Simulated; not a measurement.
**InH3 (singlet): one geometry, many settings**

What do other methods and options give for InH3 (singlet) at this geometry, and how long do they take?

Computed with an electronic-structure code, Gaussian basis. Level: the settings change from run to run.

25 further runs of the same task are left out: 6 for a known fault of the program, 7 that didn't finish, 12 set aside as unsound or not needed.

### 1 What is computed

The geometry is a PBE0/def2-TZVP stationary point (not a proven minimum) of the parent state, kept for this charge and spin. No spin-orbit coupling is included. Elements past krypton take def2 core potentials.

4 atoms, charge 0, spin multiplicity 1.

Atoms are counted from 1 here; the program's logs count them from 0.

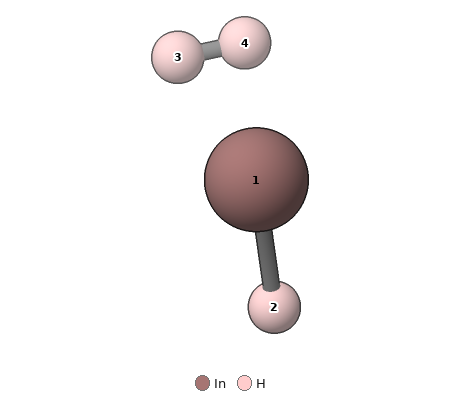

The structure; indium brown, hydrogen pink; atoms are numbered from 1 in the order of the file.

### 2 MP2 on RHF/def2-SVPD

in.yaml

```yaml
crystal:
  periodic: [false, false, false]
  atoms:
    - {symbol: In, position_ang: [0.000000, 0.017034, -0.038458]}
    - {symbol: H, position_ang: [0.000000, -1.726316, -0.276632]}
    - {symbol: H, position_ang: [0.384545, -0.107040, 2.328746]}
    - {symbol: H, position_ang: [-0.384545, -0.107040, 2.328746]}
basis:
  gaussian: {orbitals: def2-SVPD, point_charges: [{charge: 1.00, position_ang: [4.087, -0.878, 0.552]}]}
magnetization: {spin_polarized: false}
correlation: {method: mp2, electrons: all}
output: {forces: true}
```

Started as:

```console
$ dft run in.yaml --threads 1 --pin off --events-out ev --progress --plain --max-ram 2393MiB
```

Log:

```text
Functional definition: HF
  name "HF"
  cite "Fock, Z. Phys. 61, 126 (1930) doi:10.1007/BF01340294"
  parent pbe
  exchange = exact_x
  correlation = 0
665 factors; integrals over basis functions are off by at most 2.7e-4 eV
mean field evaluation 1: about -5193.7265 eV, gradient 8.7e0 eV
mean field evaluation 2: about -5193.7282 eV, gradient 8.7e0 eV
mean field evaluation 4: about -5194.1967 eV, gradient 5.6e-1 eV
mean field evaluation 8: about -5194.2021 eV, gradient 3.7e-3 eV
mean field -5194.20211686 eV, -190.8834070379 hartree, gradient 9.6e-6 eV, S^2 0.000000; 0 other end points of the search recorded, 0 dependent functions left out; unrestricted orbitals would lower it
reference -5194.20211686 eV, -190.8834070379 hartree; 12, 12 occupied and 44, 44 virtual orbitals, 665 factors
second order -3.43911948 eV of doubles, -0.00000000 eV of singles
the calculation of the forces begins
mean field evaluation 16: about -5194.2021 eV, gradient 9.6e-6 eV
Total energy: -5197.64123634 eV, -191.0097923476 hartree
Atom 0 at     0.000000     0.017034    -0.038458 Å, force     0.326127     0.937922    -0.995583 eV/Å
Atom 1 at     0.000000    -1.726316    -0.276632 Å, force    -0.106473    -0.737823     0.209784 eV/Å
Atom 2 at     0.384545    -0.107040     2.328746 Å, force    -0.678112    -0.090356     0.380677 eV/Å
Atom 3 at    -0.384545    -0.107040     2.328746 Å, force     0.539092    -0.169585     0.481592 eV/Å
Dipole moment:    -0.490466     0.092698     0.230291 e Å
```

Wall time 2.3 s (1 thread of Intel Xeon at 2.50GHz, shared host).

### 3 HF/def2-TZVP

Edit in.yaml of step 2 so:

```diff
@@ -8,5 +8,6 @@
 basis:
-  gaussian: {orbitals: def2-SVPD, point_charges: [{charge: 1.00, position_ang: [4.087, -0.878, 0.552]}]}
+  gaussian: {orbitals: def2-TZVP, fitting: {mean_field: def2-universal-jkfit}}
 magnetization: {spin_polarized: false}
-correlation: {method: mp2, electrons: all}
-output: {forces: true}
+hamiltonian: {xc: hf, pseudopotentials: {relativity: none}}
+scf: {lower_state_search: off}
+output: {forces: true, orbitals: {seedname: orbitals}}
```

Launched as before.

Log, shortened:

```text
Functional definition: HF
  name "HF"
  cite "Fock, Z. Phys. 61, 126 (1930) doi:10.1007/BF01340294"
  parent pbe
[...]
272 factors; integrals over basis functions are off by at most 7.5e-1 eV
[...]
mean field -5194.44059643 eV, -190.8921710004 hartree, gradient 6.9e-7 eV, S^2 0.000000; 0 other end points of the search recorded, 0 dependent functions left out
[...]
reference -5194.44059643 eV, -190.8921710004 hartree; 12, 12 occupied and 56, 56 virtual orbitals, 272 factors
Total energy: -5194.44059643 eV, -190.8921710004 hartree
Atom 0 at     0.000000     0.017034    -0.038458 Å, force    -0.000000     1.137457    -1.192047 eV/Å
Atom 1 at     0.000000    -1.726316    -0.276632 Å, force     0.000000    -0.855069     0.195713 eV/Å
Atom 2 at     0.384545    -0.107040     2.328746 Å, force    -1.270831    -0.141194     0.498167 eV/Å
Atom 3 at    -0.384545    -0.107040     2.328746 Å, force     1.270831    -0.141194     0.498167 eV/Å
Dipole moment:     0.000000    -0.017851     0.305885 e Å
Checks for a lower state left out: stability, starts, cluster_reference, orbital_swaps, neighbouring_geometries, increment
```

Run time: 0.49 s. Hardware: 1 thread of Intel Xeon at 2.50GHz, shared host.

### 4 HF/def2-SVPD

Edit in.yaml of step 3 so:

```diff
@@ -8,6 +8,5 @@
 basis:
-  gaussian: {orbitals: def2-TZVP, fitting: {mean_field: def2-universal-jkfit}}
+  gaussian: {orbitals: def2-SVPD}
 magnetization: {spin_polarized: false}
 hamiltonian: {xc: hf, pseudopotentials: {relativity: none}}
-scf: {lower_state_search: off}
-output: {forces: true, orbitals: {seedname: orbitals}}
+output: {orbitals: {seedname: orbitals}}
```

The command is unchanged.

Log:

```text
Functional definition: HF
  name "HF"
  cite "Fock, Z. Phys. 61, 126 (1930) doi:10.1007/BF01340294"
  parent pbe
  exchange = exact_x
  correlation = 0
717 factors; their error is unknown
mean field evaluation 1: about -5193.4438 eV, gradient 8.4e0 eV
mean field evaluation 2: about -5193.8621 eV, gradient 2.0e0 eV
mean field evaluation 4: about -5193.8933 eV, gradient 1.3e-1 eV
mean field evaluation 8: about -5194.2104 eV, gradient 7.5e-2 eV
mean field -5194.21043484 eV, -190.8837127180 hartree, gradient 2.8e-5 eV, S^2 0.000000; 0 other end points of the search recorded, 0 dependent functions left out
reference -5194.21043484 eV, -190.8837127180 hartree; 12, 12 occupied and 44, 44 virtual orbitals, 717 factors
Total energy: -5194.21043484 eV, -190.8837127180 hartree
```

Run time: 0.39 s. Hardware: 1 thread of Intel Xeon at 2.50GHz, shared host.

### 5 BCCD/def2-mTZVP

Edit in.yaml of step 4 so:

```diff
@@ -8,5 +8,6 @@
 basis:
-  gaussian: {orbitals: def2-SVPD}
+  gaussian: {orbitals: def2-mTZVP}
 magnetization: {spin_polarized: false}
-hamiltonian: {xc: hf, pseudopotentials: {relativity: none}}
-output: {orbitals: {seedname: orbitals}}
+hamiltonian: {xc: {name: r2SCAN}}
+correlation: {method: bccd, electrons: outside_noble_gas}
+scf: {lower_state_search: off}
```

Launched as before.

Log, shortened:

```text
Functional definition: r2SCAN
  name "r2SCAN"
  cite "Furness, Kaplan, Ning, Perdew & Sun, J. Phys. Chem. Lett. 11, 8208 (2020) doi:10.1021/acs.jpclett.0c02405"
  cite "Furness, Kaplan, Ning, Perdew & Sun, J. Phys. Chem. Lett. 11, 9248 (2020) doi:10.1021/acs.jpclett.0c03077"
  parent r2scan
[...]
546 factors; integrals over basis functions are off by at most 1.4e-3 eV
[...]
mean field -5222.79540188 eV, -191.9341908810 hartree, gradient 5.5e-6 eV, S^2 0.000000; 0 other end points of the search recorded, 0 dependent functions left out
9 core orbitals not correlated: weight in the atoms' cores, before any rotation towards them, 0.995 or more for the frozen orbitals, at most 0.002 for the correlated occupied ones
reference -5193.82017516 eV, -190.8693709394 hartree; 3, 3 occupied and 33, 33 virtual orbitals, 546 factors
second order -1.72334361 eV of doubles, -0.16066855 eV of singles
cycle   1  -2.29385846 eV  change   -4.1e-1 eV  update   6.4e-2
[...]
cycle  10  -2.51463688 eV  change   -7.5e-7 eV  update   3.8e-6
Total energy: -5196.33481204 eV, -190.9617821402 hartree
Checks for a lower state left out: stability, starts, cluster_reference, orbital_swaps, neighbouring_geometries, increment
```

It took 3 s on 1 thread of Intel Xeon at 2.50GHz, shared host.

From the report: correlation -2.5146 eV; largest double amplitude 0.07.

### 6 MP2 on RHF/def2-SVP

Edit in.yaml of step 5 so:

```diff
@@ -8,6 +8,5 @@
 basis:
-  gaussian: {orbitals: def2-mTZVP}
+  gaussian: {orbitals: def2-SVP}
 magnetization: {spin_polarized: false}
-hamiltonian: {xc: {name: r2SCAN}}
-correlation: {method: bccd, electrons: outside_noble_gas}
-scf: {lower_state_search: off}
+correlation: {method: mp2, electrons: outside_noble_gas}
+output: {forces: true}
```

Same command.

Log, shortened:

```text
Functional definition: HF
  name "HF"
  cite "Fock, Z. Phys. 61, 126 (1930) doi:10.1007/BF01340294"
  parent pbe
[...]
494 factors; integrals over basis functions are off by at most 5.5e-4 eV
[...]
mean field -5194.19021344 eV, -190.8829695953 hartree, gradient 5.1e-6 eV, S^2 0.000000; 0 other end points of the search recorded, 0 dependent functions left out; unrestricted orbitals would lower it
9 core orbitals not correlated: weight in the atoms' cores, before any rotation towards them, 0.996 or more for the frozen orbitals, at most 0.002 for the correlated occupied ones
reference -5194.19021344 eV, -190.8829695953 hartree; 3, 3 occupied and 29, 29 virtual orbitals, 494 factors
second order -2.01625525 eV of doubles, -0.00000000 eV of singles
[...]
Total energy: -5196.20646869 eV, -190.9570656092 hartree
Atom 0 at     0.000000     0.017034    -0.038458 Å, force    -0.000000     1.267874    -1.141378 eV/Å
Atom 1 at     0.000000    -1.726316    -0.276632 Å, force     0.000000    -0.989183     0.174463 eV/Å
Atom 2 at     0.384545    -0.107040     2.328746 Å, force    -0.656218    -0.139345     0.483457 eV/Å
Atom 3 at    -0.384545    -0.107040     2.328746 Å, force     0.656218    -0.139345     0.483457 eV/Å
Dipole moment:     0.000000    -0.050920     0.310825 e Å
```

Wall time 1.6 s (1 thread of Intel Xeon at 2.50GHz, shared host).

### 7 CISD/def2-TZVPP

Edit in.yaml of step 6 so:

```diff
@@ -8,5 +8,4 @@
 basis:
-  gaussian: {orbitals: def2-SVP}
-magnetization: {spin_polarized: false}
-correlation: {method: mp2, electrons: outside_noble_gas}
-output: {forces: true}
+  gaussian: {orbitals: def2-TZVPP}
+correlation: {active_space: {ras: {orbitals: [3, 0, 80], electrons: 6, max_holes: 2, max_particles: 2}, fixed_orbitals: true}}
+accuracy: high
```

Same command.

Log:

```text
Functional definition: HF
  name "HF"
  cite "Fock, Z. Phys. 61, 126 (1930) doi:10.1007/BF01340294"
  parent pbe
  exchange = exact_x
  correlation = 0
1664 factors; integrals over basis functions are off by at most 3.2e-9 eV
mean field evaluation 1: about -5193.9502 eV, gradient 9.2e0 eV
mean field evaluation 2: about -5193.9522 eV, gradient 9.2e0 eV
mean field evaluation 4: about -5194.4527 eV, gradient 1.2e0 eV
mean field evaluation 8: about -5194.4593 eV, gradient 2.1e-3 eV
mean field -5194.45927578 eV, -190.8928574538 hartree, gradient 6.5e-8 eV, S^2 0.000000; 0 other end points of the search recorded, 0 dependent functions left out
reference -5194.45927578 eV, -190.8928574538 hartree; 12, 12 occupied and 80, 80 virtual orbitals, 1664 factors
state -5197.41124735 eV, -191.0013404084 hartree
Total energy: -5197.41124735 eV, -191.0013404084 hartree
```

Run time: 16 s. Hardware: 1 thread of Intel Xeon at 2.50GHz, shared host; peak memory 0.37 GiB.

From the report: 39,985 determinants.

### 8 CISD/def2-SVP

Edit in.yaml of step 7 so:

```diff
@@ -8,4 +8,4 @@
 basis:
-  gaussian: {orbitals: def2-TZVPP}
-correlation: {active_space: {ras: {orbitals: [3, 0, 80], electrons: 6, max_holes: 2, max_particles: 2}, fixed_orbitals: true}}
-accuracy: high
+  gaussian: {orbitals: def2-SVP, fitting: {mean_field: def2-universal-jkfit}}
+correlation: {active_space: {ras: {orbitals: [12, 0, 29], electrons: 24, max_holes: 2, max_particles: 2}, fixed_orbitals: true}}
+output: {forces: true}
```

Same command.

Log, shortened:

```text
Functional definition: HF
  name "HF"
  cite "Fock, Z. Phys. 61, 126 (1930) doi:10.1007/BF01340294"
  parent pbe
[...]
272 factors; integrals over basis functions are off by at most 4.1e-1 eV
[...]
mean field -5194.19042669 eV, -190.8829774320 hartree, gradient 8.0e-7 eV, S^2 0.000000; 0 other end points of the search recorded, 0 dependent functions left out
reference -5194.19042669 eV, -190.8829774320 hartree; 12, 12 occupied and 29, 29 virtual orbitals, 272 factors
state -5197.88355703 eV, -191.0186974688 hartree
[...]
Total energy: -5197.88355703 eV, -191.0186974688 hartree
Atom 0 at     0.000000     0.017034    -0.038458 Å, force    -0.000000     1.111769    -1.108876 eV/Å
Atom 1 at     0.000000    -1.726316    -0.276632 Å, force     0.000000    -0.842010     0.185545 eV/Å
Atom 2 at     0.384545    -0.107040     2.328746 Å, force    -0.530243    -0.134880     0.461666 eV/Å
Atom 3 at    -0.384545    -0.107040     2.328746 Å, force     0.530243    -0.134880     0.461666 eV/Å
Dipole moment:     0.000000    -0.039050     0.301615 e Å
```

Run time: 17 s. Hardware: 1 thread of Intel Xeon at 2.50GHz, shared host.

From the report: 88,741 determinants.

### 9 BCCD(T) on UHF/def2-SVP

in.yaml

```yaml
crystal:
  periodic: [false, false, false]
  atoms:
    - {symbol: In, position_ang: [0.000000, 0.017034, -0.038458]}
    - {symbol: H, position_ang: [0.000000, -1.726316, -0.276632]}
    - {symbol: H, position_ang: [0.384545, -0.107040, 2.328746]}
    - {symbol: H, position_ang: [-0.384545, -0.107040, 2.328746]}
basis:
  gaussian: {orbitals: def2-SVP}
magnetization: {spin_polarized: true, initial_magnetization: 0}
correlation: {method: bccd_t, electrons: outside_noble_gas}
accuracy: high
scf: {lower_state_search: off}
```

The command is unchanged.

Log, shortened:

```text
Functional definition: HF
  name "HF"
  cite "Fock, Z. Phys. 61, 126 (1930) doi:10.1007/BF01340294"
  parent pbe
[...]
966 factors; integrals over basis functions are off by at most 2.1e-9 eV
[...]
mean field -5194.19026930 eV, -190.8829716481 hartree, gradient 4.8e-8 eV, S^2 0.000000; 0 other end points of the search recorded, 0 dependent functions left out
9 core orbitals not correlated: weight in the atoms' cores, before any rotation towards them, 0.996 or more for the frozen orbitals, at most 0.002 for the correlated occupied ones
reference -5194.19026930 eV, -190.8829716481 hartree; 3, 3 occupied and 29, 29 virtual orbitals, 966 factors
second order -2.01626763 eV of doubles, -0.00000000 eV of singles
cycle   1  -2.49638924 eV  change   -4.8e-1 eV  update   6.4e-2
[...]
cycle  24  -2.72013899 eV  change  -2.0e-10 eV  update  1.4e-10
perturbative correction -0.02930852 eV, -0.0010770681 hartree
Total energy: -5196.93971681 eV, -190.9840119805 hartree
Checks for a lower state left out: stability, starts, cluster_reference, orbital_swaps, neighbouring_geometries, increment
```

It took 4.1 s on 1 thread of Intel Xeon at 2.50GHz, shared host.

From the report: ⟨S²⟩ of the determinant 0.000 (pure singlet: 0.00); correlation -2.7494 eV; largest double amplitude 0.09.

### 10 HF/def2-mTZVP

in.yaml

```yaml
crystal:
  periodic: [false, false, false]
  atoms:
    - {symbol: In, position_ang: [0.000000, 0.017034, -0.038458]}
    - {symbol: H, position_ang: [0.000000, -1.726316, -0.276632]}
    - {symbol: H, position_ang: [0.384545, -0.107040, 2.328746]}
    - {symbol: H, position_ang: [-0.384545, -0.107040, 2.328746]}
basis:
  gaussian: {orbitals: def2-mTZVP}
magnetization: {spin_polarized: false}
hamiltonian: {xc: hf}
scf: {lower_state_search: light}
output: {orbitals: {seedname: orbitals}}
```

Launched as before.

Log:

```text
Functional definition: HF
  name "HF"
  cite "Fock, Z. Phys. 61, 126 (1930) doi:10.1007/BF01340294"
  parent pbe
  exchange = exact_x
  correlation = 0
546 factors; integrals over basis functions are off by at most 1.4e-3 eV
mean field evaluation 1: about -5193.7034 eV, gradient 8.7e0 eV
mean field evaluation 2: about -5193.7023 eV, gradient 8.7e0 eV
mean field evaluation 4: about -5194.1914 eV, gradient 5.3e-1 eV
mean field evaluation 8: about -5194.1943 eV, gradient 4.8e-4 eV
mean field -5194.19434830 eV, -190.8831215485 hartree, gradient 1.8e-5 eV, S^2 0.000000; 0 other end points of the search recorded, 0 dependent functions left out
reference -5194.19434830 eV, -190.8831215485 hartree; 12, 12 occupied and 33, 33 virtual orbitals, 546 factors
Total energy: -5194.19434830 eV, -190.8831215485 hartree
```

Run time: 1.2 s. Hardware: 1 thread of Intel Xeon at 2.50GHz, shared host.

### 11 The runs in one table

```
                                       level         correlated  functions  energy (eV)    time
MP2 on RHF/def2-SVPD (beside a point charge)                all         56   -5197.6412   2.3 s
                                HF/def2-TZVP                            68   -5194.4406  0.49 s
                                HF/def2-SVPD                            56   -5194.2104  0.39 s
        BCCD/def2-mTZVP (on r2SCAN orbitals)  outside noble gas         45   -5196.3348     3 s
                         MP2 on RHF/def2-SVP  outside noble gas         41   -5196.2065   1.6 s
                             CISD/def2-TZVPP  outside noble gas         92   -5197.4112    16 s
                               CISD/def2-SVP                all         41   -5197.8836    17 s
                     BCCD(T) on UHF/def2-SVP  outside noble gas         41   -5196.9397   4.1 s
                               HF/def2-mTZVP                            45   -5194.1943   1.2 s
```

### 12 Summary of results

| quantity | value |
| --- | --- |
| runs | 9 |
| quickest | HF/def2-SVPD, 0.39 s |
| slowest | CISD/def2-SVP, 17 s |

**Reading.** Total energies in different bases, with other cores or another treatment of relativity can't be set against each other. CISD/def2-SVP took 44 times as long as HF/def2-SVPD; the jobs differ in more than the method.
